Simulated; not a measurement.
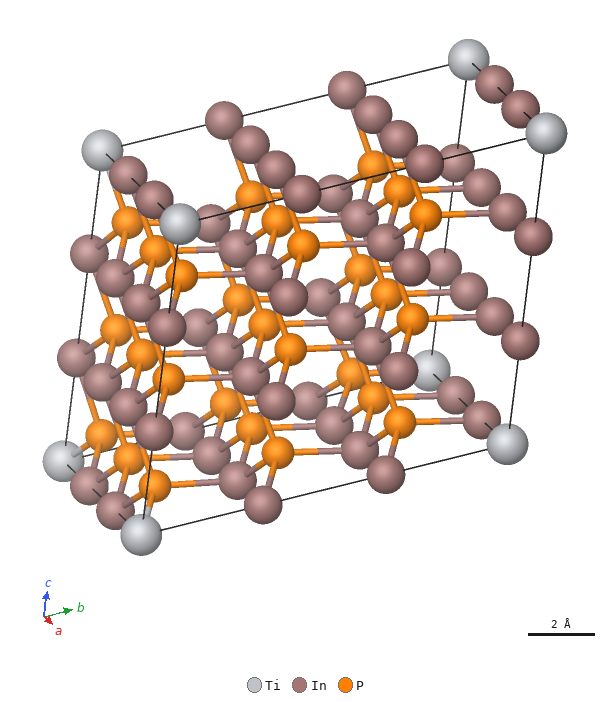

**Figure 1.** The input geometry (ball-and-stick view of the cell of the calculation, seen slightly off an axis). Near neighbours in the crystal (not all of them lie inside the picture): Ti has 4 P at 2.39 Å; In has 4 P at 2.53 to 2.59 Å; P has 3 In at 2.58 to 2.59 Å and 1 Ti at 2.39 Å; P has 4 In at 2.53 to 2.55 Å.

TiIn26P27: single-point calculation (part 1 of 2)

TiIn26P27 (defect cell, 54 atoms in the cell), computed with DFT PBE, scalar-relativistic, plane waves, PAW, spin-polarised.

The structure derives from an entry of the Crystallography Open Database.

**The input**
```yaml
crystal:
  lattice:
    - [0.0, 8.7915, 8.7915]
    - [8.7915, 0.0, 8.7915]
    - [8.7915, 8.7915, 0.0]
  atoms:
    - { symbol: Ti, position: [-0.0004236091, -0.0001083703, 0.0004014153], spin: 0.25 }
    - { symbol: In, position: [-0.0005568473, -0.0003884914, 0.332833381] }
    - { symbol: In, position: [-0.0004333987, -0.0004200226, 0.6681206245] }
    - { symbol: In, position: [-0.0006856164, 0.3328921258, -0.0004543803] }
    - { symbol: In, position: [0.000214358, 0.3331377053, 0.3333389252] }
    - { symbol: In, position: [-0.000322276, 0.3319768734, 0.6684547037] }
    - { symbol: In, position: [-0.0006821609, 0.6681461541, -0.0007225598] }
    - { symbol: In, position: [-0.000414864, 0.6682692735, 0.3323346374] }
    - { symbol: In, position: [-0.0006991732, 0.6663687799, 0.6666148909] }
    - { symbol: In, position: [0.3319712977, -0.0001307343, -0.0002210414] }
    - { symbol: In, position: [0.3330212474, 0.0003398909, 0.3334601081] }
    - { symbol: In, position: [0.3324401904, -0.000334784, 0.6681656876] }
    - { symbol: In, position: [0.3330736715, 0.3333587032, 0.0002843044] }
    - { symbol: In, position: [0.3331387786, 0.3330837176, 0.3333599233] }
    - { symbol: In, position: [0.3338430848, 0.333992019, 0.6659721622] }
    - { symbol: In, position: [0.3329039441, 0.6681218652, -0.0005367294] }
    - { symbol: In, position: [0.3338946605, 0.6660721154, 0.3339847231] }
    - { symbol: In, position: [0.3336680173, 0.6663144721, 0.6661205655] }
    - { symbol: In, position: [0.668025476, -0.0001693596, -0.0003143012] }
    - { symbol: In, position: [0.6678897043, -0.00040371, 0.3328619098] }
    - { symbol: In, position: [0.6663990539, -0.0004661922, 0.6675316238] }
    - { symbol: In, position: [0.6679505115, 0.3329467115, -0.0004243885] }
    - { symbol: In, position: [0.6661394567, 0.3338142577, 0.3337606118] }
    - { symbol: In, position: [0.6659937362, 0.33397944, 0.6660161977] }
    - { symbol: In, position: [0.6664236325, 0.6675212157, -0.0005300369] }
    - { symbol: In, position: [0.665905629, 0.6661320981, 0.3339600206] }
    - { symbol: In, position: [0.6673600638, 0.6663742707, 0.6667234209] }
    - { symbol: P, position: [0.0773946844, 0.0790711015, 0.0789496467], spin: -0.01 }
    - { symbol: P, position: [0.0825559452, 0.0826636385, 0.4174195861] }
    - { symbol: P, position: [0.0788354538, 0.0777802114, 0.7644915508], spin: -0.01 }
    - { symbol: P, position: [0.0824738905, 0.4174028773, 0.0827222435] }
    - { symbol: P, position: [0.0827295157, 0.4171145779, 0.4172156649] }
    - { symbol: P, position: [0.0838770296, 0.4162287544, 0.7495947378] }
    - { symbol: P, position: [0.078917049, 0.7646868884, 0.0773159164], spin: -0.01 }
    - { symbol: P, position: [0.0838774489, 0.7495662299, 0.4163794355] }
    - { symbol: P, position: [0.0834871384, 0.7495648655, 0.7493257106] }
    - { symbol: P, position: [0.4169185998, 0.0829074027, 0.0829855365] }
    - { symbol: P, position: [0.4171531176, 0.0826656728, 0.4174186249] }
    - { symbol: P, position: [0.4161752298, 0.0839915368, 0.7501285495] }
    - { symbol: P, position: [0.4171415181, 0.4173335234, 0.0827987501] }
    - { symbol: P, position: [0.4166267875, 0.4165446207, 0.4164685146] }
    - { symbol: P, position: [0.4164440128, 0.4167421233, 0.7501909699] }
    - { symbol: P, position: [0.4162235366, 0.7502341151, 0.0839863073] }
    - { symbol: P, position: [0.4164356828, 0.7503334797, 0.4166631771] }
    - { symbol: P, position: [0.4172585932, 0.7495886727, 0.7494580538] }
    - { symbol: P, position: [0.7639515724, 0.0790554449, 0.0788048081], spin: -0.01 }
    - { symbol: P, position: [0.7494006835, 0.0836638852, 0.4173214124] }
    - { symbol: P, position: [0.7495775464, 0.0840168145, 0.7500706852] }
    - { symbol: P, position: [0.7493727514, 0.417364724, 0.0836424844] }
    - { symbol: P, position: [0.7501597741, 0.4165931739, 0.4165147128] }
    - { symbol: P, position: [0.7500813204, 0.4162132359, 0.7496422643] }
    - { symbol: P, position: [0.7493977552, 0.7502404192, 0.0839982459] }
    - { symbol: P, position: [0.7499696284, 0.7495708484, 0.416434392] }
    - { symbol: P, position: [0.7498460652, 0.7500397716, 0.7500236987] }
magnetization:
  spin_polarized: true
basis:
  ecutwfc: 420
  fft_grid_basis: typed
kpoints:
  mp_grid: { grid: [1, 1, 1] }
hamiltonian:
  xc: pbe
  pseudopotentials: { kind: paw }
scf:
  occupations: { method: gaussian, width: 0.05 }
  n_extra_bands: 20
output:
  forces: true
  stress: false
  eigenvalues: true
  bader: false
  write_density: false
  volumetric_format: npy
  populations: true
  band_densities:
    - { e_range: [-0.25, 0.25] }
    - { e_range: [-1.2, 0.0] }
    - { e_range: [0.0, 1.2] }
    - { e_range: [-0.02, 0.4] }
    - { e_range: [-0.86, -0.8] }
    - { e_range: [0.77, 1.56] }
    - { e_range: [-1.65, -1.44] }
  dos:
    e_range: [-30, 8]
    de: 0.02
    method: { smearing: { sigma: 0.03, scheme: gaussian } }
    projected: { site_lists: { In: [In], P: [P], Ti: [Ti] } }
checkpoint:
  read: start.run
  write: ck
  compress: false
  write_wavefunctions: false
  write_every: 100000
```

Machine: 8 threads of Intel Xeon (Sapphire Rapids), 32 GiB of memory available, shared host.

Run as:
```bash
dft run input.yaml --threads 8 --pin off --max-ram 16384MiB --backend cpu --events-out ev --progress --plain --runs-dir out
```

**What the program printed**
```
Warning: the band count 263 (scf.n_extra_bands) hosts the net moment |M| = 0.2100 μB (N_el = 485) but caps the reachable moment at 2·n_bands − N_el = 41.0000 μB, below the 297 bands that the automatic rule leaves for it — a moment growing past the seed, or the majority channel's smearing tail, pins there with fewer empty majority states than that count leaves; raise or omit scf.n_extra_bands unless the cap is intended
Warning: checkpoint.read: spin seed differs: saved 825efde85ebf…, current 7ebf3d6907b1…; the loaded state replaces the seed-built initial guess (but the starting_ns of a DFT+U solve that opens without the state's occupation matrices), so the run may converge into the producing seed's basin, or, where the symmetry group that follows from this deck's starting moments and starting_ns does not hold the saved magnetisation, lose that magnetisation at its first build. Where atoms have moved since the state was saved, this difference can also decide whether moments are moved with them. A self-consistent run of this deck without the state starts from its starting moments and, under a DFT+U term, its starting_ns
scf.n_extra_bands = 20 over 243 filled bands (N_el = 485.0): the run solves 263 bands
Engine: dft, x86_64-unknown-linux-gnu
Pseudopotentials: kind: paw
Pseudopotential: Ti, paw, valence charge 12, recommended cutoff 420 eV (normal), Ti.paw
Pseudopotential: In, paw, valence charge 13, recommended cutoff 420 eV (normal), In.paw
Pseudopotential: P, paw, valence charge 5, recommended cutoff 420 eV (normal), P.paw
Functional definition: PBE
  parameter kappa = 0.804
  parameter beta = 0.06672455060314922
  exchange = pbe_x(kappa = kappa, mu = beta*pi^2/3)
  correlation = pbe_c(beta = beta)
Crystal: 54 atoms, lattice volume = 1358.998 Å³
Basis set: ecut = 420 eV, 26469 PW (Γ), exchange–correlation on 180×180×180 points (8 copies of the dense FFT grid, shifted against one another)
Bands: 263, of which v1, the nominal top of the filled ones, is band 243 counted from 1 (242 counted from 0)
Symmetry: 1 space group operations
Space group: P1 (ITA 1), of the structure as read, at distance tolerance 1.1e-4 Å
Magnetic group: BNS 1.1 (UNI 1), of the structure as read, at distance tolerance 1.1e-4 Å
k-points: 1
Non-local potential: Ti, projectors of the file, l = 0: 3, l = 1: 2, l = 2: 3, l = 3: 1
Non-local potential: In, projectors of the file, l = 0: 2, l = 1: 2, l = 2: 2, l = 3: 2
Non-local potential: P, projectors of the file, l = 0: 2, l = 1: 2, l = 2: 2
PAW form: soft (Blöchl's): semilocal exchange-correlation on the pseudo side does not see the compensation charge
PAW one-centre angular grid: Ti, 590 points (default); XC on 64 Gauss nodes
PAW one-centre angular grid: In, 590 points (default); XC on 64 Gauss nodes
PAW one-centre angular grid: P, 110 points (default); XC on 64 Gauss nodes
Initial density: read from a saved state, or passed on in memory by an earlier SCF of this step, an earlier step, the calling program or the single point that the run made first
Stability of the state it starts from, as read at its close in the collinear treatment: not read negative (Ritz values of 1 − χ₀K, real part plus size of imaginary part, from 0.28 to 0.39, by its mixing steps under no symmetry); its run was given moments
Starting moments: Σ|m| = 0.29 μB on 5 of 54 sites; this step starts from the density that it was given
Initial wavefunctions: pseudopotential atomic-orbital guess
Functional: x = pbe(κ = 0.804, μ = 0.2195149727645171), c = pbe(β = 0.06672455060314922)
iter 1 solved again at ethr=1.26e-7 eV; its pass at ethr=3.10e-3 eV (dr2=6.13e-4 eV) is discarded
SCF iter   1: F=—  HF=-168449.958960 eV  |F-HF|=—  |Δ(HF+E_count)|=         —  Δρ=1.09e-6 (↑1.09e-6 ↓2.79e-7)  dr2=2.14e-8  dr2_m=3.61e-9  M=0.432 μB ∫|m|=0.545 μB  β_m=0.30  ethr=1.26e-7  ⟨swp⟩=5.5  Hψ=3992  notcnv=0
eigensolver tolerance schedule: the retry pair's looser diagonalisation over-reported the residual by 28584.31 of it (diagonalisation noise at an unbounded share of the residual, at the tolerance the schedule requests for it); recorded, not acted on — ethr = c·dr2/N_el stays at c = 1.0e-1
preconditioner: auto → Resta (q_TF=auto, 2.298 Å⁻¹)  ε∞=4.6  [insulator: Δε(μ)=0.838 eV  Ē_g=11.586 eV  σ=0.050 eV  W_gap=0.62  n_scr=282 (ndim 8)  ℏωp=22.0 eV  f_vac=0.024  D(μ)=31.61/eV (n_scr^D=180)  ε∞_Penn≈4.6]
spin=Collinear: Resta preconditioning applied to the charge; magnetization (m = ρ↑ − ρ↓) channel mixes plain (no charge-response kernel on spin).
SCF iter   2: F=—  HF=-168449.959779 eV  |F-HF|=—  |Δ(HF+E_count)|=   8.19e-4  Δρ=2.22e-6 (↑2.22e-6 ↓3.97e-7)  dr2=1.76e-7  dr2_m=1.26e-8  M=0.433 μB ∫|m|=0.545 μB  β_m=0.30  ethr=4.42e-12  ⟨swp⟩=10.0  Hψ=2242  notcnv=0
SCF iter   3: F=—  HF=-168449.959779 eV  |F-HF|=—  |Δ(HF+E_count)|=   5.01e-9  Δρ=2.79e-6 (↑2.79e-6 ↓3.61e-7)  dr2=3.55e-7  dr2_m=2.02e-8  M=0.432 μB ∫|m|=0.545 μB  β_m=0.21  ethr=4.42e-12  ⟨swp⟩=2.5  Hψ=1014  notcnv=0
SCF iter   4: F=-168449.959779 eV  HF=-168449.959779 eV  |F-HF|=7.57e-10  |Δ(HF+E_count)|=   4.13e-9  Δρ=3.92e-7 (↑3.92e-7 ↓1.54e-7)  dr2=1.94e-9  dr2_m=6.51e-10  M=0.433 μB ∫|m|=0.545 μB  ethr=4.42e-12  ⟨swp⟩=1.0  Hψ=1548  notcnv=0
SCF 1 converged in 4 iterations: F = -168449.959779 eV  dr2 = 1.94e-9
  greatest PAW one-centre occupation: 0.999 electrons in one spin orbital (limit 2), on the Ti atom at site 0 (counted from 0), in its partial waves of l = 0
```

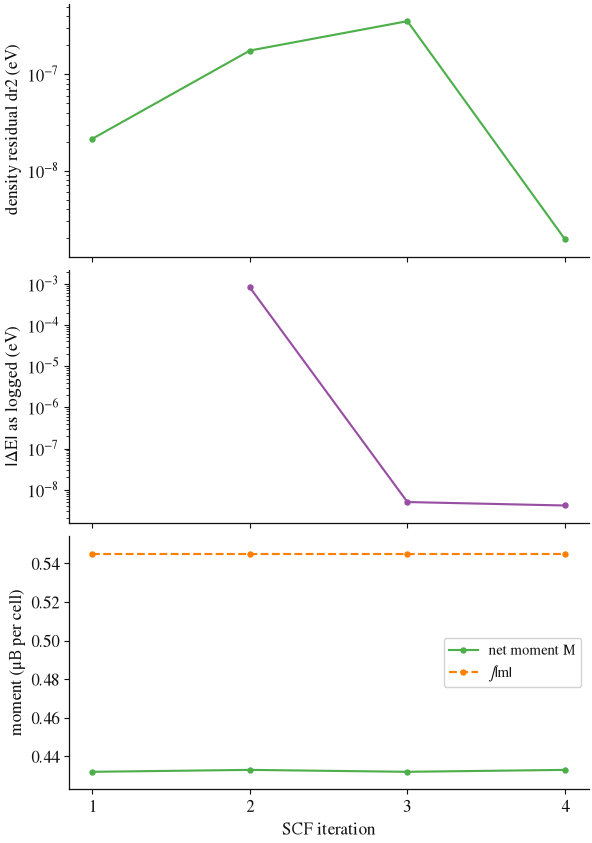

**Figure 2.** Convergence of the self-consistent field: density residual dr2, size of the energy change and magnetic moment against the SCF iteration. The residual falls unevenly and jumps up by a factor of two or more 2 times on the way down. The net moment stays at 0.4 μB per cell.

```
NSCF: frozen V_eff on 1 k-points
SCF converged after 4 iterations
Magnetization: 0.4325 μB (242.7163 up, 242.2837 down)
Absolute magnetization: 0.5444 μB (∫|ρ↑−ρ↓|, with the PAW one-centre terms)
Spin contamination: 0.0244 ħ² per cell (⟨S²⟩ above its minimum at these occupations)
Per-site moments (μB) at R_I (Å): [(0.24752769683601902, 0.9849458708005038), (0.003154904667904029, 1.0470861724010168), (0.0031395066694140964, 1.0468528606757097), (0.0031159647810609747, 1.046670129314521), (0.0002695123837745835, 1.0471074364221873), (8.423930597540603e-5, 1.0452067434229528), (0.0031126870248266623, 1.0465659779889829), (7.983440587105689e-5, 1.0453027390772192), (0.00010463716024318897, 1.0446012893548993), (8.192519220387795e-5, 1.045389884508272), (0.0002693855513029145, 1.0469055855898297), (0.003120575445448808, 1.0469990030496206), (0.0002694334018326877, 1.0472694173038493), (0.00026944589409095063, 1.0471199299846454), (0.0003392251058405741, 1.0448096871165966), (0.0030848650678917114, 1.0467078831655487), (0.0003396884858596832, 1.044716090124191), (0.00030252081292543326, 1.044613497419997), (8.012334499041675e-5, 1.0451945516125543), (0.0031252433447567307, 1.0470021224919306), (0.00010732280866996717, 1.044764148480509), (0.0030732067450755084, 1.0465233620499246), (0.00030302031020518666, 1.0448455747340044), (0.0003396254008118513, 1.044800488461045), (0.0001059212522049407, 1.0445635674713407), (0.0003396556787162505, 1.0446693287449225), (0.00010632649719557536, 1.0445874831960837), (-0.00551126032603146, 0.9863584129558421), (0.0002728418016472311, 1.048839943270797), (-0.005485454095426954, 0.9878823363006006), (0.0002431746666016723, 1.0494014564337792), (-0.0006395846603007363, 1.0484311648255271), (0.0008227272738207359, 1.0452067434229528), (-0.005560273902228049, 0.9849458708005038), (0.000813497707571457, 1.0453809967098835), (0.00070010401856952, 1.0467105236768746), (-0.0006484295424240908, 1.0487741692374442), (0.00026557585478261236, 1.0486337380457214), (0.0008120500710456721, 1.0454484707397327), (0.0002266070913944022, 1.0492210025065467), (0.00045612407276218617, 1.0448096871165966), (0.0004551083665430095, 1.0450023825457986), (0.000818083552040963, 1.045389884508272), (0.00045636835972188603, 1.044613497419997), (0.0006792418546284235, 1.0469333936709553), (-0.005528297722434482, 0.9866865620847944), (0.0007108508047530288, 1.047070223632355), (0.0008179930176077435, 1.0452925182900203), (0.0006943088117716093, 1.0465233620499246), (0.0004567441041609324, 1.044800488461045), (0.0008136461748258291, 1.0452266919159832), (0.0008225900749379788, 1.0451945516125543), (0.0008078453432587979, 1.0453027390772192), (0.0003509173175961577, 1.0445635674713407)]
Free energy (F): -168449.959779 eV
Harris-Foulkes:  -168449.959779 eV  (|F-HF|=7.57e-10)
Internal energy: -168449.920266 eV  (E = F + TS)
E sigma→0 (E₀):  -168449.940023 eV
Entropy (-TS):   -0.039513 eV (-0.732 meV/atom)
Fermi energy:    7.787368 eV
--- Per-component energies (eV) ---
  E_band       = -1571.118273
  E_kinetic    = 8527.416838
  E_local      = -37719.346962  (includes V_loc(G=0)·N_el)
  E_nonlocal   = 10486.286746
  E_hartree    = 14897.564308
  E_xc         = -7354.404380
  E_vxc        = -4344.511574  (∫ρ·V_xc dr)
  E_paw        = -124483.383141  (= ΣΔE_a)
  E_vpaw       = -8316.090685  (= ΣTr[D̂ρ^β])
  E_aug_tail   = 0.000890  (compensation charges beyond the density's cutoff)
  E_ewald      = -32804.054564
  E_smearing   = -0.039513  (= −TS)
  E_closure    = -0.000000  (closes the sum)
  Σ components = -168449.959779   (vs F -168449.959779, Δ=0.00e0)
```

Time and hardware: the run behind this (54 atoms in its input) needed 15 s of wall time on 8 threads of Intel Xeon Platinum 8488C (Sapphire Rapids). The machine was shared with other jobs. The program was a development build.
